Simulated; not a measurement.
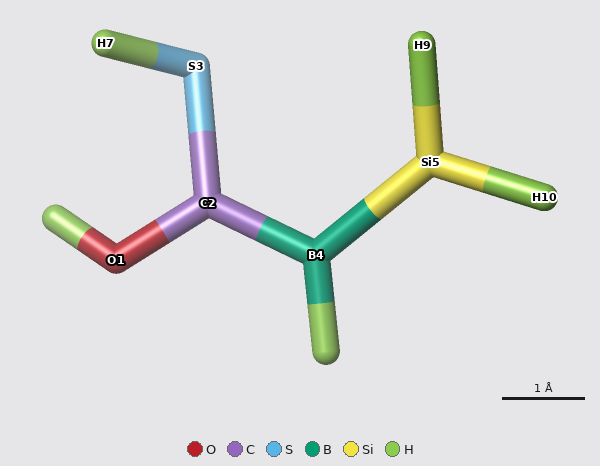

Figure 1. The structure as given in the input (stick view, seen at a tilt; atoms are numbered from 1 in the order of the input).

**Molecular dynamics, with input and output: CH$_{5}$BOSSi (part 1 of 2)**

CH$_{5}$BOSSi, computed with RKS revPBE-d3bjatm/def2-SVP.

The geometry comes from this level: PBE0-D4/def2-TZVP. Figures and captions count atoms from 1; the log counts them from 0 in places.

## Input file
```yaml
crystal:
  periodic: [false, false, false]
  atoms:
    - {symbol: O, position_ang: [-2.109797, 0.283662, 0.345011]}
    - {symbol: C, position_ang: [-0.818846, 0.260195, 0.000815]}
    - {symbol: S, position_ang: [-0.031794, 1.806680, -0.192172]}
    - {symbol: B, position_ang: [-0.124993, -1.015779, -0.327550]}
    - {symbol: Si, position_ang: [1.746344, -0.979956, -0.237357]}
    - {symbol: H, position_ang: [-2.455497, 1.184242, 0.333089]}
    - {symbol: H, position_ang: [-0.595011, 2.435183, 0.867339]}
    - {symbol: H, position_ang: [-0.738735, -2.019681, -0.532662]}
    - {symbol: H, position_ang: [2.583265, 0.139534, 0.263777]}
    - {symbol: H, position_ang: [2.628163, -2.145379, -0.517390]}
basis:
  gaussian: {orbitals: def2-SVP}
hamiltonian: {xc: {name: revPBE}, dispersion: d3bjatm}
md: {timestep: 0.5 fs, n_steps: 50, ensemble: nvt_langevin, temperature: 300, initial_velocities: maxwell_boltzmann, friction: 0.01, seed: 647}
```

Run on 4 threads of Arm Neoverse V2, 23 GiB of memory available, shared host.

Launched with:
```bash
dft run in.yaml --threads 4 --pin off --events-out ev --progress --plain --max-ram 10444MiB
```

## Log
```
Functional definition: revPBE
  name "revPBE"
  cite "Zhang & Yang, Phys. Rev. Lett. 80, 890 (1998) doi:10.1103/PhysRevLett.80.890"
  cite "Perdew, Burke & Ernzerhof, Phys. Rev. Lett. 77, 3865 (1996) doi:10.1103/PhysRevLett.77.3865"
  parameter kappa = 1.245
  parameter beta = 0.06672455060314922
  exchange = pbe_x(kappa = kappa, mu = beta*pi^2/3)
  correlation = pbe_c(beta = beta)
1146 factors; their error is unknown
mean field evaluation 1: about -22529.2562 eV, gradient 6.0e1 eV
mean field evaluation 2: about -22476.7913 eV, gradient 1.4e2 eV
mean field evaluation 4: about -22536.2145 eV, gradient 2.9e1 eV
mean field evaluation 8: about -22539.4256 eV, gradient 3.1e-1 eV
mean field evaluation 16: about -22539.3573 eV, gradient 7.6e-4 eV
mean field -22539.35727918 eV, -828.3061022846 hartree, gradient 7.6e-5 eV, S^2 0.000000; 0 other end points of the search recorded, 0 dependent functions left out
the calculation of the forces begins
reference -22539.35732214 eV, -828.3061038635 hartree; 27, 27 occupied and 76, 76 virtual orbitals, 1146 factors
md step     0: t =     0.00 fs  T =   270.0 K  F+E_penalty+E_count = -22540.00115013 eV  E_kin = 0.349002 eV  (30 SCF iters)
these checks for a lower state are left out or cut short: starts, cluster_reference, orbital_swaps, neighbouring_geometries, increment
1146 factors; their error is unknown
mean field -22539.34961112 eV, -828.3058204886 hartree, gradient 1.4e-5 eV, S^2 0.000000; 0 other end points of the search recorded, 0 dependent functions left out
the calculation of the forces begins
reference -22539.34965403 eV, -828.3058220656 hartree; 27, 27 occupied and 76, 76 virtual orbitals, 1146 factors
md step     1: t =     0.50 fs  T =   246.6 K  F+E_penalty+E_count = -22539.99383028 eV  E_kin = 0.318720 eV  (32 SCF iters)
[... from here on the SCF iterations and repeated set-up lines of each step are left out, up to the last step ...]
md step     2: t =     1.00 fs  T =   232.3 K  F+E_penalty+E_count = -22539.98602924 eV  E_kin = 0.300258 eV  (32 SCF iters)
md step     3: t =     1.50 fs  T =   217.7 K  F+E_penalty+E_count = -22539.97806122 eV  E_kin = 0.281380 eV  (33 SCF iters)
md step     4: t =     2.00 fs  T =   223.7 K  F+E_penalty+E_count = -22539.97102718 eV  E_kin = 0.289121 eV  (32 SCF iters)
md step     5: t =     2.50 fs  T =   232.5 K  F+E_penalty+E_count = -22539.96510223 eV  E_kin = 0.300535 eV  (33 SCF iters)
md step     6: t =     3.00 fs  T =   229.2 K  F+E_penalty+E_count = -22539.96078324 eV  E_kin = 0.296265 eV  (33 SCF iters)
md step     7: t =     3.50 fs  T =   238.1 K  F+E_penalty+E_count = -22539.95752939 eV  E_kin = 0.307795 eV  (32 SCF iters)
md step     8: t =     4.00 fs  T =   223.6 K  F+E_penalty+E_count = -22539.95451587 eV  E_kin = 0.289076 eV  (33 SCF iters)
md step     9: t =     4.50 fs  T =   198.5 K  F+E_penalty+E_count = -22539.95046352 eV  E_kin = 0.256623 eV  (32 SCF iters)
md step    10: t =     5.00 fs  T =   180.4 K  F+E_penalty+E_count = -22539.94491943 eV  E_kin = 0.233173 eV  (33 SCF iters)
md step    11: t =     5.50 fs  T =   178.3 K  F+E_penalty+E_count = -22539.93753893 eV  E_kin = 0.230419 eV  (34 SCF iters)
md step    12: t =     6.00 fs  T =   169.3 K  F+E_penalty+E_count = -22539.92873586 eV  E_kin = 0.218842 eV  (33 SCF iters)
md step    13: t =     6.50 fs  T =   167.1 K  F+E_penalty+E_count = -22539.91986584 eV  E_kin = 0.215974 eV  (34 SCF iters)
md step    14: t =     7.00 fs  T =   155.7 K  F+E_penalty+E_count = -22539.91221563 eV  E_kin = 0.201277 eV  (34 SCF iters)
md step    15: t =     7.50 fs  T =   143.3 K  F+E_penalty+E_count = -22539.90671893 eV  E_kin = 0.185223 eV  (34 SCF iters)
md step    16: t =     8.00 fs  T =   141.9 K  F+E_penalty+E_count = -22539.90323864 eV  E_kin = 0.183472 eV  (33 SCF iters)
md step    17: t =     8.50 fs  T =   138.7 K  F+E_penalty+E_count = -22539.90076109 eV  E_kin = 0.179298 eV  (34 SCF iters)
md step    18: t =     9.00 fs  T =   143.0 K  F+E_penalty+E_count = -22539.90001090 eV  E_kin = 0.184804 eV  (33 SCF iters)
md step    19: t =     9.50 fs  T =   142.5 K  F+E_penalty+E_count = -22539.90145373 eV  E_kin = 0.184228 eV  (33 SCF iters)
md step    20: t =    10.00 fs  T =   139.7 K  F+E_penalty+E_count = -22539.90442182 eV  E_kin = 0.180622 eV  (34 SCF iters)
md step    21: t =    10.50 fs  T =   148.4 K  F+E_penalty+E_count = -22539.90890954 eV  E_kin = 0.191841 eV  (34 SCF iters)
md step    22: t =    11.00 fs  T =   152.0 K  F+E_penalty+E_count = -22539.91499188 eV  E_kin = 0.196510 eV  (34 SCF iters)
md step    23: t =    11.50 fs  T =   160.1 K  F+E_penalty+E_count = -22539.92246661 eV  E_kin = 0.206972 eV  (34 SCF iters)
md step    24: t =    12.00 fs  T =   159.5 K  F+E_penalty+E_count = -22539.93001475 eV  E_kin = 0.206187 eV  (34 SCF iters)
md step    25: t =    12.50 fs  T =   166.6 K  F+E_penalty+E_count = -22539.93762958 eV  E_kin = 0.215355 eV  (33 SCF iters)
md step    26: t =    13.00 fs  T =   177.8 K  F+E_penalty+E_count = -22539.94441740 eV  E_kin = 0.229797 eV  (33 SCF iters)
md step    27: t =    13.50 fs  T =   179.0 K  F+E_penalty+E_count = -22539.94933832 eV  E_kin = 0.231313 eV  (33 SCF iters)
md step    28: t =    14.00 fs  T =   186.2 K  F+E_penalty+E_count = -22539.95220361 eV  E_kin = 0.240655 eV  (33 SCF iters)
md step    29: t =    14.50 fs  T =   202.8 K  F+E_penalty+E_count = -22539.95351488 eV  E_kin = 0.262103 eV  (34 SCF iters)
md step    30: t =    15.00 fs  T =   208.4 K  F+E_penalty+E_count = -22539.95382015 eV  E_kin = 0.269397 eV  (34 SCF iters)
md step    31: t =    15.50 fs  T =   194.8 K  F+E_penalty+E_count = -22539.95410411 eV  E_kin = 0.251770 eV  (34 SCF iters)
md step    32: t =    16.00 fs  T =   183.6 K  F+E_penalty+E_count = -22539.95473271 eV  E_kin = 0.237316 eV  (34 SCF iters)
md step    33: t =    16.50 fs  T =   192.1 K  F+E_penalty+E_count = -22539.95586345 eV  E_kin = 0.248265 eV  (34 SCF iters)
md step    34: t =    17.00 fs  T =   204.1 K  F+E_penalty+E_count = -22539.95745139 eV  E_kin = 0.263802 eV  (34 SCF iters)
md step    35: t =    17.50 fs  T =   212.3 K  F+E_penalty+E_count = -22539.95779560 eV  E_kin = 0.274370 eV  (34 SCF iters)
md step    36: t =    18.00 fs  T =   207.6 K  F+E_penalty+E_count = -22539.95569815 eV  E_kin = 0.268323 eV  (34 SCF iters)
md step    37: t =    18.50 fs  T =   227.9 K  F+E_penalty+E_count = -22539.95229542 eV  E_kin = 0.294528 eV  (34 SCF iters)
md step    38: t =    19.00 fs  T =   224.0 K  F+E_penalty+E_count = -22539.94739775 eV  E_kin = 0.289523 eV  (32 SCF iters)
md step    39: t =    19.50 fs  T =   224.2 K  F+E_penalty+E_count = -22539.94139704 eV  E_kin = 0.289775 eV  (34 SCF iters)
md step    40: t =    20.00 fs  T =   216.8 K  F+E_penalty+E_count = -22539.93573806 eV  E_kin = 0.280287 eV  (34 SCF iters)
md step    41: t =    20.50 fs  T =   202.2 K  F+E_penalty+E_count = -22539.93078161 eV  E_kin = 0.261316 eV  (33 SCF iters)
md step    42: t =    21.00 fs  T =   208.4 K  F+E_penalty+E_count = -22539.92516326 eV  E_kin = 0.269392 eV  (33 SCF iters)
md step    43: t =    21.50 fs  T =   203.4 K  F+E_penalty+E_count = -22539.91791546 eV  E_kin = 0.262880 eV  (33 SCF iters)
md step    44: t =    22.00 fs  T =   195.8 K  F+E_penalty+E_count = -22539.90946576 eV  E_kin = 0.253036 eV  (33 SCF iters)
md step    45: t =    22.50 fs  T =   186.2 K  F+E_penalty+E_count = -22539.90049621 eV  E_kin = 0.240724 eV  (34 SCF iters)
md step    46: t =    23.00 fs  T =   183.6 K  F+E_penalty+E_count = -22539.89185740 eV  E_kin = 0.237325 eV  (34 SCF iters)
md step    47: t =    23.50 fs  T =   163.0 K  F+E_penalty+E_count = -22539.88348159 eV  E_kin = 0.210684 eV  (34 SCF iters)
md step    48: t =    24.00 fs  T =   158.1 K  F+E_penalty+E_count = -22539.87433992 eV  E_kin = 0.204340 eV  (34 SCF iters)
md step    49: t =    24.50 fs  T =   151.8 K  F+E_penalty+E_count = -22539.86531831 eV  E_kin = 0.196171 eV  (34 SCF iters)
these checks for a lower state are left out or cut short: starts, cluster_reference, orbital_swaps, neighbouring_geometries, increment
1146 factors; their error is unknown
mean field -22539.23201519 eV, -828.3014989180 hartree, gradient 1.7e-5 eV, S^2 0.000000; 0 other end points of the search recorded, 0 dependent functions left out
the calculation of the forces begins
reference -22539.23205843 eV, -828.3015005071 hartree; 27, 27 occupied and 76, 76 virtual orbitals, 1146 factors
1146 factors; their error is unknown
mean field evaluation 416: about -22529.3395 eV, gradient 5.9e1 eV
mean field -22539.23201519 eV, -828.3014989180 hartree, gradient 1.7e-5 eV, S^2 0.000000; 1 other end points of the search recorded, 0 dependent functions left out
the calculation of the forces begins
reference -22539.23205843 eV, -828.3015005071 hartree; 27, 27 occupied and 76, 76 virtual orbitals, 1146 factors
md step    50: t =    25.00 fs  T =   134.2 K  F+E_penalty+E_count = -22539.85829512 eV  E_kin = 0.173486 eV  (34 SCF iters)
```

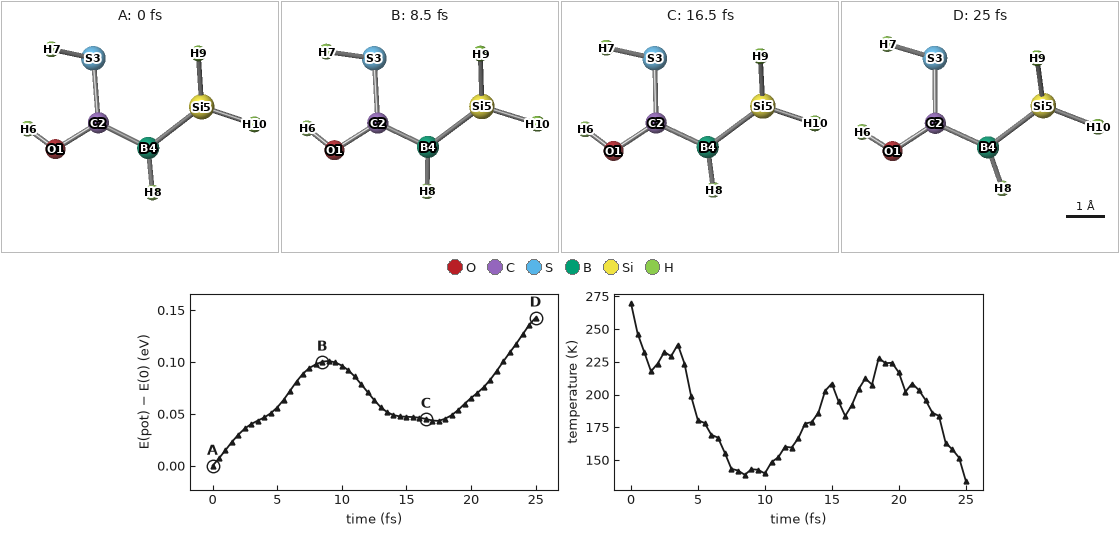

Figure 2. Frames of the molecular dynamics (ball-and-stick, seen at a tilt) above the curves, on which the letters mark them. The trajectory kept here has 51 frames over 25 fs. The temperature starts at 270 K, ranges from 134 to 270 K and averages 192 K over the second half. The potential energy ends 0.143 eV above its first value. After an unweighted best fit of the last frame on the first, the root-mean-square displacement is 0.24 Å, and H7 has moved furthest (0.43 Å).

```
Total energy: -22539.85833836 eV, -828.3245158701 hartree
Atom 0 at    -2.204822     0.243891     0.333293 Å, force     0.327977    -0.253351    -0.069146 eV/Å
Atom 1 at    -0.892493     0.280518    -0.002679 Å, force     0.013918    -0.718854    -0.131253 eV/Å
Atom 2 at    -0.040544     1.793987    -0.300175 Å, force     0.033862     0.043197    -0.276337 eV/Å
Atom 3 at    -0.094176    -0.994965    -0.339921 Å, force     0.776297     0.864389     0.149195 eV/Å
Atom 4 at     1.833822    -0.929190    -0.175633 Å, force    -0.277140    -0.158985     0.159472 eV/Å
Atom 5 at    -2.622841     1.121124     0.396573 Å, force     0.125912     0.274966    -0.060171 eV/Å
Atom 6 at    -0.759018     2.695141     0.449142 Å, force    -0.167488    -0.071521     0.286050 eV/Å
Atom 7 at    -0.459398    -2.048945    -0.779531 Å, force    -0.593741    -0.242495    -0.021318 eV/Å
Atom 8 at     2.587762     0.071042     0.708892 Å, force    -0.016986    -0.341687    -0.307147 eV/Å
Atom 9 at     2.692869    -2.148582    -0.603275 Å, force    -0.222612     0.604341     0.270656 eV/Å
Dipole moment:    -0.346938     0.698604     0.179827 e Å
```

## Trajectory as extended XYZ (Å, eV, eV/Å), 20 of the 51 frames kept, from step=0 to step=50
```
10
Properties=species:S:1:pos:R:3:forces:R:3 step=0 time_fs=0.0 energy=-22540.00115 temperature=270.0
O    -2.1098    0.2837    0.3450   -0.5396  -0.7214   0.2332
C    -0.8188    0.2602    0.0008   -0.1104   0.0802   0.0627
S    -0.0318    1.8067   -0.1922    0.6069   0.4840  -0.5401
B    -0.1250   -1.0158   -0.3276    0.2207  -0.2159  -0.0913
Si    1.7463   -0.9800   -0.2374    0.1069  -0.1132  -0.0384
H    -2.4555    1.1842    0.3331   -0.2295   0.6458  -0.0107
H    -0.5950    2.4352    0.8673   -0.2269   0.2629   0.4271
H    -0.7387   -2.0197   -0.5327   -0.2486  -0.4195  -0.0963
H     2.5833    0.1395    0.2638    0.1998   0.2722   0.1282
H     2.6282   -2.1454   -0.5174    0.2207  -0.2752  -0.0744
10
Properties=species:S:1:pos:R:3:forces:R:3 step=3 time_fs=1.5 energy=-22539.97806 temperature=217.7
O    -2.1166    0.2771    0.3453   -0.4393  -0.0187   0.1204
C    -0.8180    0.2578    0.0017   -0.3481   0.3281   0.1570
S    -0.0318    1.8045   -0.1969    0.5062   0.4384  -0.4616
B    -0.1192   -1.0077   -0.3266    0.2229  -0.3411  -0.1642
Si    1.7510   -0.9783   -0.2332   -0.2504   0.1047   0.0027
H    -2.4520    1.1967    0.3360   -0.0455  -0.0195   0.0014
H    -0.6408    2.4368    0.8348   -0.1972   0.3176   0.4202
H    -0.7677   -1.9778   -0.5655   -0.2088  -0.5627  -0.0956
H     2.5833    0.1231    0.2873    0.2688   0.4251   0.2042
H     2.6248   -2.1184   -0.5072    0.4913  -0.6717  -0.1845
10
Properties=species:S:1:pos:R:3:forces:R:3 step=5 time_fs=2.5 energy=-22539.96510 temperature=232.5
O    -2.1210    0.2728    0.3459   -0.3706   0.3816   0.0576
C    -0.8177    0.2562    0.0032   -0.5011   0.5251   0.2126
S    -0.0316    1.8030   -0.2005    0.3262   0.5003  -0.2436
B    -0.1160   -1.0019   -0.3264    0.1463  -0.5856  -0.2496
Si    1.7539   -0.9762   -0.2307   -0.3144   0.1129   0.0038
H    -2.4524    1.2035    0.3388    0.0654  -0.4074   0.0047
H    -0.6736    2.4427    0.8189   -0.0706   0.2479   0.2481
H    -0.7895   -1.9554   -0.5898   -0.0818  -0.5047  -0.0562
H     2.5874    0.1165    0.2987    0.2758   0.4762   0.2362
H     2.6314   -2.1091   -0.5005    0.5249  -0.7462  -0.2136
10
Properties=species:S:1:pos:R:3:forces:R:3 step=8 time_fs=4.0 energy=-22539.95452 temperature=223.6
O    -2.1278    0.2667    0.3464   -0.1341   0.5732  -0.0333
C    -0.8176    0.2536    0.0058   -0.7146   0.7927   0.2911
S    -0.0304    1.8002   -0.2063    0.0254   0.6061   0.0856
B    -0.1110   -0.9941   -0.3258   -0.1245  -1.0973  -0.4415
Si    1.7578   -0.9717   -0.2264   -0.0511  -0.0124   0.0079
H    -2.4529    1.2035    0.3367    0.0822  -0.5707   0.0143
H    -0.7188    2.4555    0.7954    0.1453   0.1160  -0.0205
H    -0.8254   -1.9300   -0.6324    0.2542  -0.2329   0.0757
H     2.6025    0.1146    0.3190    0.1642   0.3833   0.2060
H     2.6493   -2.1097   -0.4969    0.3529  -0.5581  -0.1852
```

Cost: the run behind this (10 atoms in its input) took 45 s of wall time on 4 threads of Arm Neoverse V2. The machine was shared with other jobs. The program was a development build.
